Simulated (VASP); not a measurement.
# ZnS (F-43m): a series in biaxial strain in the (111) plane, part 2 of 2

How do the elastic response and the band edges of ZnS follow biaxial strain in the (111) plane?

VASP 6.6.1, plane waves and PAW; the level of theory is named at each step.

So far: Starting point; Relax the crystal, LDA; Strain along the normal, LDA; Band edges, HSE06.

### Step 5. The table

Hybrid runs start from orbitals of a short LDA run, not shown.

Runs beyond LDA use the data sets made with LDA; this shifts their levels slightly, and their total energies have another zero.

The other members went through these steps as far as the tables show, with the same cutoff and, step by step, the same mesh; 49 runs are not shown, of which 2 ended short or failed. The session took 4.5 core hours (wall time by ranks) on a shared machine.

```
in-plane strain (%)  strain along the normal (%)  in-plane stress, tension positive (GPa)  energy above the unstrained row (meV/atom)  gap on the mesh, LDA (eV)
             -2.000                        1.357                                   -3.603                                       8.578                      2.172
             -1.500                        1.004                                   -2.668                                       4.856                      2.175
             -1.000                        0.663                                   -1.751                                       2.190                      2.171
             -0.500                        0.327                                   -0.848                                       0.585                      2.163
                  0                       -0.015                                    0.023                                       0.000                      2.150
              0.500                       -0.359                                    0.868                                       0.428                      2.087
              1.000                       -0.689                                    1.702                                       1.831                      2.024
              1.500                       -0.999                                    2.519                                       4.194                      1.962
              2.000                       -1.315                                    3.302                                       7.502                      1.899
```

Slopes at zero strain, from cubics through all rows: strain ratio -0.677, stress over strain 173 GPa.

Band edges at HSE06, counted from the valence-band top at Γ, with one row partly withheld:

```
in-plane strain (%)  gap (eV)  conduction band at Γ (eV)  Δ or X valley along z (eV)  Δ or X valley along x (eV)  L valley along [111] (eV)  L valley along [-111] (eV)  second valence level below the top (eV)  third valence level below the top (eV)
             -1.000     3.654                      3.655                       4.181                       4.181                      4.822                       4.631                                    0.000                                   0.108
             -0.500     3.645                      3.646                       4.224                       4.224                      4.755                       4.660                                    0.000                                   0.053
                  0     3.632                      3.632                       4.260                       4.260                      4.687                       4.688                                    0.001                                   0.001
              0.500     3.565                      3.565                       4.239                       4.239                      4.569                       4.665                                    0.051                                   0.051
              1.000     3.497                      3.498                       4.217                       4.217                          ?                       4.643                                    0.097                                   0.097
              1.500     3.430                      3.431                       4.194                       4.194                      4.354                       4.622                                    0.137                                   0.137
              2.000     3.363                      3.363                       4.167                       4.167                      4.252                       4.602                                    0.176                                   0.176
```

Conduction masses, in electron masses:

```
in-plane strain (%)  conduction mass at Γ, along the axis  conduction mass at Γ, across it
             -1.000                                 0.193                            0.213
             -0.500                                 0.198                            0.207
                  0                                 0.203                            0.203
              0.500                                 0.210                            0.200
              1.000                                 0.214                            0.197
              1.500                                 0.217                            0.193
              2.000                                 0.223                            0.192
```

### Step 6. Working out the slope

The quantity to fit is the splitting of the L valleys ([111] less [-111]) at HSE06: 0.192, 0.095, -0.001, -0.095, -0.268, -0.350 eV in the rows shown.

Fitting a parabola to the 6 known rows (d: strain along the axis less the strain across it, in %) gives E = 0.001975 d² + 0.1121 d + 6.14e-6 in eV; the residuals are 3.4e-4 eV r.m.s.

At d = -1.689 this predicts -0.1838 eV.

### Step 7. Prediction against calculation

The calculation gives -0.1845 eV, so the prediction is 0.0007 eV too high, more than twice the residual of the fit.

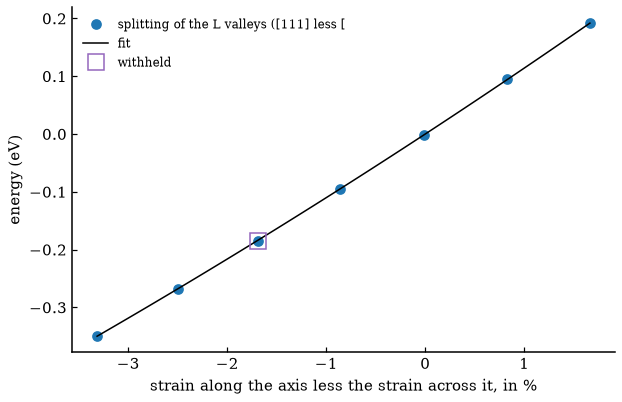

The rows, the fit and the withheld row.

The splitting is Ξu times 8/9 of d, with d as a fraction, so the linear term gives Ξu = 12.6 eV.

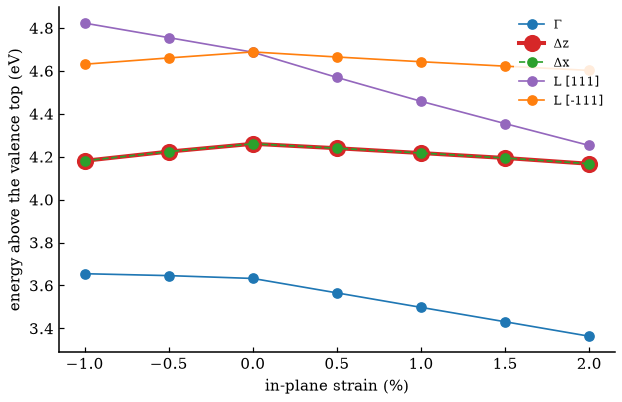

Conduction valleys at HSE06.

### Step 8. What came out

| Property | Result |
| --- | --- |
| ratio of normal to in-plane strain | -0.677 |
| biaxial modulus | 173 GPa |
| gap of the unstrained cell, HSE06 | 3.63 eV |
| shear deformation potential Ξu of the L valleys | 12.6 eV |
| error of the predicted row | 0.7 meV |

**Reading.** As a check, the curvature of the energy gives 173 GPa for the same modulus (energy per volume = M × strain²), 0 % from the slope of the stress. At HSE06 the lowest conduction valley is Γ throughout, and the gap runs between 3.36 and 3.65 eV. Hole masses are left out throughout, since the top bands are degenerate or cross in many series; of conduction masses, those of the Γ, L and (for Si and Ge under (001) strain) Δ valleys are kept where they change by under an eighth between rows. A measured gap of unstrained ZnS is 3.85 eV (arxiv:0911.5022, direct gap E0 at Gamma, 19 K); the static gaps here belong to the lattice relaxed at LDA. HSE06 ran on a coarser mesh than the semilocal levels. Spin-orbit coupling is left out at HSE06, so the valence splittings there lack it. Δ or X levels are the lowest on their line, refined by a parabola unless they lie at X; the gap is read from all points sampled and can differ from the lowest valley by some meV, or by tens of meV where strain moves the valence top off Γ. Temperature, zero-point motion and excitons are left out.

Wall times in the study that this comes from, which may hold more runs than are used here (VASP, ZnS, 2 atoms, cutoff 450 eV), on shared hosts:

| run | level | k-mesh | hardware | runs | wall time |
| --- | --- | --- | --- | --- | --- |
| cell relaxation | LDA | 10×10×10 | 16 MPI ranks of Intel Xeon Platinum 8259CL at 2.50GHz (Skylake/Cascade Lake) | 2 | 7.8 to 16 s each |
| relaxation of atoms | LDA | 10×10×10 | 4 MPI ranks of Intel Xeon Platinum 8259CL at 2.50GHz (Skylake/Cascade Lake) | 30 | 11 to 68 s each |
| SCF | LDA | 5×5×5 | 4 MPI ranks of Intel Xeon Platinum 8259CL at 2.50GHz (Skylake/Cascade Lake) | 9 | 3.2 to 7 s each |
| SCF and bands (ended with an error) | HSE06 | 5×5×5 | 4 MPI ranks of Intel Xeon Platinum 8259CL at 2.50GHz (Skylake/Cascade Lake) | 2 | 4.9 to 5 min each |
| SCF | HSE06 | 5×5×5 | 4 MPI ranks of Intel Xeon Platinum 8259CL at 2.50GHz (Skylake/Cascade Lake) | 2 | 2.1 min each |
| SCF and bands | HSE06 | 5×5×5 | 4 MPI ranks of Intel Xeon Platinum 8259CL at 2.50GHz (Skylake/Cascade Lake) | 7 | 3.5 to 6.2 min each |

[Lines on the potential files, build, host, timing and source positions are cut from VASP's logs without a mark.]

[Logs are printed without paths, hosts, clocks, repeated set-up lines and the standing remarks that a program may print on its own settings, such as how far it seeks lower states.]

[Hosts, paths, dates, database ids (printed as entryN), source tags and the programs' standing remarks are cut or masked in the printed files.]

[In band tables of VASP the shares of atoms and orbitals are scaled to a sum of 1 inside the atoms' spheres.]
